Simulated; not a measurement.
# Preparing ZnO (P6_3mc) as a host crystal, part 4 of 5

Before any defect goes in: ZnO (P6_3mc) at rest, and how it screens a charge.

Plane-wave PAW DFT, HSE06; relaxation of the host's cell and atoms (the session's first sound run).

So far. Step 3 (Dielectric tensors of the host): The principal values of the electronic dielectric tensor are 5.35, 5.35 and 5.38. The principal values of the static dielectric tensor are 10.39, 10.39 and 11.40.

### Step 5. Defect free supercell relaxed from displaced atoms

This step: plane-wave PAW DFT, PBEsol; relaxation of the defect-free supercell from random displacements, a test of the host's stability.

Contents of pristine.rattled/input.yaml:

```yaml
crystal:
  lattice:
    - [-9.7501266201, 5.6292382288, 10.4437671849]
    - [9.7501266201, -5.6292382288, 10.4437671849]
    - [3.2500422067, 5.6292382288, -10.4437671849]
  atoms:
    - { symbol: Zn, position: [0.2083065124, 0.0416398456, 0.0] }
    - { symbol: Zn, position: [0.2083065124, 0.2916398456, 0.25] }
    - { symbol: Zn, position: [0.4583065124, 0.0416398456, 0.25] }
    - { symbol: Zn, position: [0.4583065124, 0.2916398456, 0.0] }
    - { symbol: Zn, position: [0.1666398456, 0.0833065124, 0.25] }
    - { symbol: Zn, position: [0.1666398456, 0.3333065123, 0.0] }
    - { symbol: Zn, position: [0.4166398456, 0.0833065124, 0.0] }
    - { symbol: Zn, position: [0.4166398456, 0.3333065123, 0.25] }
    - { symbol: O, position: [0.0534376544, 0.1367709876, 0.25] }
    - { symbol: O, position: [0.0534376544, 0.3867709876, 0.0] }
    - { symbol: O, position: [0.3034376543, 0.1367709876, 0.0] }
    - { symbol: O, position: [0.3034376543, 0.3867709876, 0.25] }
    - { symbol: O, position: [0.0117709876, 0.1784376544, 0.0] }
    - { symbol: O, position: [0.0117709876, 0.4284376543, 0.25] }
    - { symbol: O, position: [0.2617709876, 0.1784376544, 0.25] }
    - { symbol: O, position: [0.2617709876, 0.4284376543, 0.0] }
    - { symbol: Zn, position: [0.2083065124, 0.0416398456, 0.5] }
    - { symbol: Zn, position: [0.2083065124, 0.2916398456, 0.75] }
    - { symbol: Zn, position: [0.4583065124, 0.0416398456, 0.75] }
    - { symbol: Zn, position: [0.4583065124, 0.2916398456, 0.5] }
    - { symbol: Zn, position: [0.1666398456, 0.0833065124, 0.75] }
    - { symbol: Zn, position: [0.1666398456, 0.3333065123, 0.5] }
    - { symbol: Zn, position: [0.4166398456, 0.0833065124, 0.5] }
    - { symbol: Zn, position: [0.4166398456, 0.3333065123, 0.75] }
    - { symbol: O, position: [0.0534376544, 0.1367709876, 0.75] }
    - { symbol: O, position: [0.0534376544, 0.3867709876, 0.5] }
    - { symbol: O, position: [0.3034376543, 0.1367709876, 0.5] }
    - { symbol: O, position: [0.3034376543, 0.3867709876, 0.75] }
    - { symbol: O, position: [0.0117709876, 0.1784376544, 0.5] }
    - { symbol: O, position: [0.0117709876, 0.4284376543, 0.75] }
[... 92 atom lines left out ...]
    - { symbol: O, position: [0.8034376543, 0.6367709877, 0.5] }
    - { symbol: O, position: [0.8034376543, 0.8867709876, 0.75] }
    - { symbol: O, position: [0.5117709876, 0.6784376544, 0.5] }
    - { symbol: O, position: [0.5117709876, 0.9284376544, 0.75] }
    - { symbol: O, position: [0.7617709877, 0.6784376544, 0.75] }
    - { symbol: O, position: [0.7617709877, 0.9284376544, 0.5] }
basis:
  ecutwfc: 420
  xc_grid: 2
hamiltonian:
  xc: pbesol
kpoints:
  mp_grid: { grid: [1, 1, 1] }
scf:
  occupations: { method: fermi_dirac, width: 0.01 }
  max_iter: 100
  lower_state_search: "off"
output:
  forces: true
relax:
  f_tol: 0.015
  max_steps: 120
  random_displacement: { amplitude: 0.06, seed: 61 }
checkpoint:
  write: "../pristine.rattled.run"
  compress: false
  write_wavefunctions: false
  write_every: 100000
```

Command:

```
dft run input.yaml --threads 10 --pin off --max-ram 65945MiB --backend cuda --events-out ev --progress --plain --runs-dir out
```

Numbers of over 12 decimals in the logs are rounded to 6 here.

Output:

```text
[...]
GPU FFT provider: cuFFT
GPU libraries: cuBLAS 13.8.2, cuFFT 12.4.0, cuSOLVER 12.3.4
Crystal: 128 atoms, lattice volume = 1528.572 Å³
Basis set: ecut = 420 eV, 29931 PW (Γ), exchange–correlation on 216×216×180 points (8 copies of the dense FFT grid, shifted against one another)
Bands: 704, of which v1, the nominal top of the filled ones, is band 576 counted from 1 (575 counted from 0)
Symmetry: 1 space group operations
k-points: 1
[...]
GPU buffer pool allocated for 1049760 grid points (all kernels)
[...]
SCF iter   1: F=—  HF=-245893.200441 eV  |F-HF|=—  |Δ(HF+E_count)|=         —  Δρ=1.45e-2  dr2=2.53e0  ethr=1.77e-3  ⟨swp⟩=6.0  Hψ=2581  notcnv=0
[...]
SCF iter   7: F=-245892.563268 eV  HF=-245892.563267 eV  |F-HF|=1.25e-6  |Δ(HF+E_count)|=   6.99e-6  Δρ=1.50e-5  dr2=2.73e-6  ethr=4.88e-10  ⟨swp⟩=3.0  Hψ=2698  notcnv=0
SCF 1 converged in 7 iterations: F = -245892.563268 eV  dr2 = 2.73e-6
[...]
relax step   1: F+E_penalty+E_count = -245892.56326839 eV  Δ(F+E_penalty+E_count) = +0.000e0 eV  max|allowed force component| = 1.250e0 eV/Å  Δτ_max = 0.0000 Å  (7 SCF iters, dr2 threshold 5.63e-6 eV, accepted)
[...]
relax step   2: F+E_penalty+E_count = -245893.92766378 eV  Δ(F+E_penalty+E_count) = -1.364e0 eV  max|allowed force component| = 8.156e-1 eV/Å  Δτ_max = 0.0384 Å  (6 SCF iters, dr2 threshold 9.76e-5 eV, accepted)
relax step   3: F+E_penalty+E_count = -245894.97366425 eV  Δ(F+E_penalty+E_count) = -1.046e0 eV  max|allowed force component| = 2.226e-2 eV/Å  Δτ_max = 0.0591 Å  (7 SCF iters, dr2 threshold 4.16e-5 eV, accepted)
relax step   4: F+E_penalty+E_count = -245894.97367139 eV  Δ(F+E_penalty+E_count) = -7.146e-6 eV  max|allowed force component| = 2.203e-2 eV/Å  Δτ_max = 0.0000 Å  (4 SCF iters, accepted)
relax step   5: F+E_penalty+E_count = -245894.97393126 eV  Δ(F+E_penalty+E_count) = -2.599e-4 eV  max|allowed force component| = 2.005e-2 eV/Å  Δτ_max = 0.0030 Å  (6 SCF iters, accepted)
relax step   6: F+E_penalty+E_count = -245894.97504332 eV  Δ(F+E_penalty+E_count) = -1.112e-3 eV  max|allowed force component| = 3.942e-3 eV/Å  Δτ_max = 0.0076 Å  (6 SCF iters, dr2 threshold 3.33e-7 eV, accepted)
[...]
SCF iter   2: F=-245894.975044 eV  HF=-245894.975044 eV  |F-HF|=3.00e-8  |Δ(HF+E_count)|=   4.75e-6  Δρ=1.71e-6  dr2=5.14e-8  ethr=8.68e-12  ⟨swp⟩=3.0  Hψ=2607  notcnv=0
SCF 7 converged in 2 iterations: F = -245894.975044 eV  dr2 = 5.14e-8
relax step   7: F+E_penalty+E_count = -245894.97504351 eV  Δ(F+E_penalty+E_count) = -1.854e-7 eV  max|allowed force component| = 3.941e-3 eV/Å  Δτ_max = 0.0000 Å  (2 SCF iters, accepted)
SCF converged after 2 iterations
Free energy (F): -245894.975044 eV
[...]
Internal energy: -245894.975044 eV  (E = F + TS)
E sigma→0 (E₀):  -245894.975044 eV
Fermi energy:    7.375966 eV
[...]
--- Forces (eV/Å), atoms counted from 1 ---
  atom   1  Zn     0.00040301     0.00103099    -0.00161130
  atom   2  Zn    -0.00165387     0.00006506    -0.00002531
  atom   3  Zn     0.00120181    -0.00110964    -0.00181387
  atom   4  Zn    -0.00038619     0.00148881     0.00034929
  atom   5  Zn     0.00070341     0.00145482    -0.00064412
  atom   6  Zn     0.00083906     0.00115868    -0.00087681
  atom   7  Zn     0.00128923    -0.00081177    -0.00157935
  atom   8  Zn     0.00118050    -0.00003314    -0.00114997
  atom   9  O     -0.00213815    -0.00083739     0.00066339
  atom  10  O     -0.00165716     0.00159863    -0.00040934
  atom  11  O     -0.00394073    -0.00093914     0.00134456
  atom  12  O     -0.00161221     0.00193919     0.00139353
  atom  13  O      0.00152390    -0.00020824     0.00110798
  atom  14  O      0.00295291     0.00132183    -0.00056846
  atom  15  O      0.00057425     0.00009971     0.00142436
  atom  16  O      0.00171613    -0.00152247     0.00095867
  atom  17  Zn    -0.00101667     0.00157796     0.00142252
  atom  18  Zn    -0.00107737     0.00036674     0.00069677
  atom  19  Zn    -0.00000893     0.00128131     0.00161101
  atom  20  Zn    -0.00139302    -0.00162114    -0.00024777
  atom  21  Zn     0.00170878     0.00166085    -0.00122549
  atom  22  Zn    -0.00063684    -0.00034860     0.00112036
  atom  23  Zn     0.00080858     0.00019470     0.00007436
  atom  24  Zn    -0.00075774    -0.00024064     0.00074369
  atom  25  O     -0.00224746     0.00106256     0.00073051
  atom  26  O     -0.00115658     0.00089493    -0.00078189
  atom  27  O     -0.00202321    -0.00204894    -0.00008710
  atom  28  O     -0.00030539     0.00206126    -0.00107144
  atom  29  O      0.00048009    -0.00149784    -0.00007570
  atom  30  O      0.00095222    -0.00035939    -0.00060238
  atom  31  O      0.00122617    -0.00211876    -0.00015267
  atom  32  O      0.00271248     0.00042913    -0.00015775
  atom  33  Zn    -0.00001290     0.00022026    -0.00183406
  atom  34  Zn     0.00008394     0.00081774    -0.00002323
  atom  35  Zn    -0.00060260     0.00085824    -0.00169678
  atom  36  Zn     0.00036250    -0.00081786    -0.00052225
  atom  37  Zn    -0.00031167     0.00006620    -0.00064506
  atom  38  Zn     0.00195716     0.00036835     0.00033167
  atom  39  Zn    -0.00010470     0.00002978     0.00066683
  atom  40  Zn     0.00161381     0.00019179    -0.00046616
[...]
atom 117  Zn    -0.00134206    -0.00086773     0.00105238
  atom 118  Zn     0.00085789     0.00124409    -0.00097030
  atom 119  Zn     0.00037557    -0.00033384    -0.00074739
  atom 120  Zn     0.00065667     0.00114570    -0.00157667
  atom 121  O      0.00033623     0.00104940    -0.00174241
  atom 122  O     -0.00118355    -0.00095883     0.00227908
  atom 123  O     -0.00278149     0.00124762     0.00215979
  atom 124  O     -0.00204515     0.00104599     0.00152723
  atom 125  O      0.00232291    -0.00175095     0.00177028
  atom 126  O      0.00031752     0.00015925     0.00038011
  atom 127  O      0.00255646    -0.00379633    -0.00082105
  atom 128  O      0.00120334     0.00063869     0.00162723
  max |Σ_I F_I| component: 1.57e-5 eV/Å
--- Relaxed structure (7 steps of the walk, 7 accepted, 0 SCFs on fresh bases) ---
  F+E_penalty+E_count = -245894.97504351 eV   max|allowed force component| = 3.941e-3 eV/Å
  atoms:
    - { symbol: Zn, position: [0.208578, 0.041611, 0.000425] }
    - { symbol: Zn, position: [0.208554, 0.291599, 0.250419] }
    - { symbol: Zn, position: [0.458595, 0.041588, 0.250425] }
    - { symbol: Zn, position: [0.458624, 0.291631, 0.000517] }
    - { symbol: Zn, position: [0.167144, 0.083124, 0.250523] }
    - { symbol: Zn, position: [0.167080, 0.333076, 0.000413] }
    - { symbol: Zn, position: [0.417152, 0.083108, 0.000502] }
    - { symbol: Zn, position: [0.417102, 0.333105, 0.250467] }
    - { symbol: O, position: [0.053851, 0.136470, 0.250514] }
    - { symbol: O, position: [0.053799, 0.386431, 0.000413] }
    - { symbol: O, position: [0.303863, 0.136472, 0.000518] }
    - { symbol: O, position: [0.303787, 0.386431, 0.250422] }
    - { symbol: O, position: [0.011898, 0.178283, 0.000374] }
    - { symbol: O, position: [0.011910, 0.428280, 0.250366] }
    - { symbol: O, position: [0.261911, 0.178317, 0.250425] }
    - { symbol: O, position: [0.261971, 0.428336, 0.000501] }
    - { symbol: Zn, position: [0.208664, 0.041639, 0.500558] }
    - { symbol: Zn, position: [0.208620, 0.291633, 0.750511] }
    - { symbol: Zn, position: [0.458632, 0.041610, 0.750500] }
    - { symbol: Zn, position: [0.458577, 0.291598, 0.500429] }
    - { symbol: Zn, position: [0.167137, 0.083098, 0.750474] }
    - { symbol: Zn, position: [0.167099, 0.333110, 0.500470] }
    - { symbol: Zn, position: [0.417151, 0.083111, 0.500510] }
    - { symbol: Zn, position: [0.417132, 0.333125, 0.750511] }
    - { symbol: O, position: [0.053829, 0.136431, 0.750448] }
    - { symbol: O, position: [0.053831, 0.386474, 0.500480] }
    - { symbol: O, position: [0.303896, 0.136489, 0.500564] }
    - { symbol: O, position: [0.303819, 0.386443, 0.750438] }
    - { symbol: O, position: [0.011981, 0.178362, 0.500530] }
    - { symbol: O, position: [0.011964, 0.428341, 0.750480] }
    - { symbol: O, position: [0.261995, 0.178365, 0.750537] }
    - { symbol: O, position: [0.261933, 0.428314, 0.500429] }
    - { symbol: Zn, position: [0.208616, 0.541612, 0.000462] }
    - { symbol: Zn, position: [0.208650, 0.791611, 0.250509] }
    - { symbol: Zn, position: [0.458616, 0.541615, 0.250491] }
    - { symbol: Zn, position: [0.458600, 0.791575, 0.000424] }
    - { symbol: Zn, position: [0.167116, 0.583083, 0.250451] }
    - { symbol: Zn, position: [0.167137, 0.833115, 0.000497] }
    - { symbol: Zn, position: [0.417095, 0.583086, 0.000431] }
    - { symbol: Zn, position: [0.417135, 0.833098, 0.250493] }
    - { symbol: O, position: [0.053857, 0.636458, 0.250498] }
    - { symbol: O, position: [0.053868, 0.886490, 0.000528] }
    - { symbol: O, position: [0.303832, 0.636459, 0.000466] }
    - { symbol: O, position: [0.303860, 0.886470, 0.250507] }
    - { symbol: O, position: [0.012019, 0.678344, 0.000533] }
    - { symbol: O, position: [0.012046, 0.928376, 0.250588] }
    - { symbol: O, position: [0.261985, 0.678309, 0.250483] }
    - { symbol: O, position: [0.261928, 0.928326, 0.000429] }
    - { symbol: Zn, position: [0.208568, 0.541588, 0.500410] }
    - { symbol: Zn, position: [0.208592, 0.791586, 0.750435] }
    - { symbol: Zn, position: [0.458597, 0.541601, 0.750441] }
    - { symbol: Zn, position: [0.458632, 0.791599, 0.500502] }
    - { symbol: Zn, position: [0.167111, 0.583117, 0.750481] }
    - { symbol: Zn, position: [0.167184, 0.833107, 0.500545] }
    - { symbol: Zn, position: [0.417136, 0.583095, 0.500486] }
    - { symbol: Zn, position: [0.417169, 0.833087, 0.750514] }
    - { symbol: O, position: [0.053827, 0.636478, 0.750480] }
    - { symbol: O, position: [0.053923, 0.886462, 0.500561] }
    - { symbol: O, position: [0.303831, 0.636426, 0.500445] }
    - { symbol: O, position: [0.303900, 0.886454, 0.750545] }
    - { symbol: O, position: [0.011936, 0.678293, 0.500416] }
    - { symbol: O, position: [0.011918, 0.928308, 0.750403] }
    - { symbol: O, position: [0.261938, 0.678305, 0.750422] }
    - { symbol: O, position: [0.262011, 0.928336, 0.500522] }
    - { symbol: Zn, position: [0.708637, 0.041621, 0.000501] }
    - { symbol: Zn, position: [0.708617, 0.291617, 0.250490] }
    - { symbol: Zn, position: [0.958655, 0.041640, 0.250556] }
    - { symbol: Zn, position: [0.958547, 0.291568, 0.000376] }
    - { symbol: Zn, position: [0.667124, 0.083053, 0.250436] }
    - { symbol: Zn, position: [0.667123, 0.333103, 0.000476] }
    - { symbol: Zn, position: [0.917128, 0.083104, 0.000477] }
    - { symbol: Zn, position: [0.917114, 0.333135, 0.250498] }
    - { symbol: O, position: [0.553860, 0.136430, 0.250479] }
    - { symbol: O, position: [0.553849, 0.386463, 0.000497] }
    - { symbol: O, position: [0.803866, 0.136492, 0.000526] }
    - { symbol: O, position: [0.803823, 0.386484, 0.250495] }
    - { symbol: O, position: [0.511968, 0.178333, 0.000485] }
    - { symbol: O, position: [0.511977, 0.428338, 0.250523] }
    - { symbol: O, position: [0.761963, 0.178330, 0.250475] }
    - { symbol: O, position: [0.761927, 0.428294, 0.000400] }
[...]
- { symbol: Zn, position: [0.667106, 0.583099, 0.250457] }
    - { symbol: Zn, position: [0.667188, 0.833091, 0.000520] }
    - { symbol: Zn, position: [0.917141, 0.583105, 0.000507] }
    - { symbol: Zn, position: [0.917195, 0.833107, 0.250548] }
[...]
- { symbol: O, position: [0.511962, 0.678300, 0.000427] }
    - { symbol: O, position: [0.511912, 0.928282, 0.250389] }
    - { symbol: O, position: [0.761958, 0.678295, 0.250432] }
    - { symbol: O, position: [0.762014, 0.928358, 0.000538] }
    - { symbol: Zn, position: [0.708636, 0.541635, 0.500513] }
    - { symbol: Zn, position: [0.708668, 0.791624, 0.750545] }
    - { symbol: Zn, position: [0.958618, 0.541626, 0.750485] }
    - { symbol: Zn, position: [0.958598, 0.791584, 0.500433] }
    - { symbol: Zn, position: [0.667150, 0.583096, 0.750497] }
    - { symbol: Zn, position: [0.667093, 0.833052, 0.500415] }
    - { symbol: Zn, position: [0.917108, 0.583128, 0.500486] }
    - { symbol: Zn, position: [0.917137, 0.833130, 0.750502] }
    - { symbol: O, position: [0.553869, 0.636441, 0.750468] }
    - { symbol: O, position: [0.553842, 0.886426, 0.500487] }
    - { symbol: O, position: [0.803818, 0.636476, 0.500489] }
    - { symbol: O, position: [0.803823, 0.886450, 0.750468] }
    - { symbol: O, position: [0.512009, 0.678326, 0.500536] }
    - { symbol: O, position: [0.511979, 0.928329, 0.750499] }
    - { symbol: O, position: [0.762055, 0.678360, 0.750585] }
    - { symbol: O, position: [0.761889, 0.928255, 0.500355] }
```

Run time: 7.3 s. Hardware: 1 × NVIDIA H100 80GB HBM3 with 10 threads of AMD EPYC 7R13 (Zen 3), shared host; peak memory 1.3 GiB.

Step by step:

```
step  energy less that of the first step (eV)  largest force component (eV/Å)
   1                                   0.0000                          1.2495
   2                                  -1.3644                          0.8156
   3                                  -2.4104                          0.0223
   4                                  -2.4104                          0.0220
   5                                  -2.4107                          0.0200
   6                                  -2.4118                          0.0039
   7                                  -2.4118                          0.0039
```

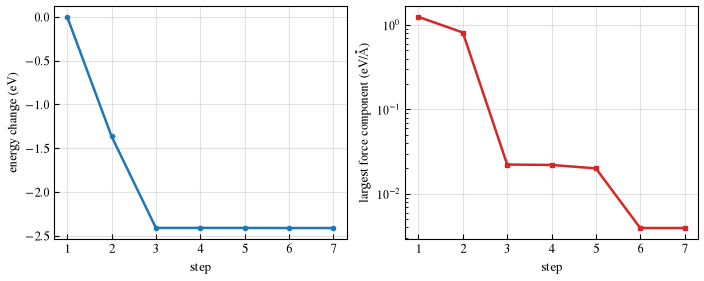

Energy and largest force along the relaxation.

The relaxation ends 19 meV an atom lower than the displaced start, with a largest force component of 0.0039 eV/Å.

[end of part 4 of 5]

[Logs are printed without paths, hosts, clocks, repeated set-up lines and the standing remarks that a program may print on its own settings, such as how far it seeks lower states.]

[Hosts, paths, dates, database ids (printed as entryN), source tags and the programs' standing remarks are cut or masked in the printed files.]

[Runs of the host that timed out are not shown.]

[For some hosts the program warned that the k-mesh of the response run may be too coarse for force constants and the static dielectric constant; such warnings are not always shown.]

[The program warned that the k-mesh of a response run behind this text may be too coarse: force constants, and the static dielectric constant and all else formed from them, are not shown converged.]
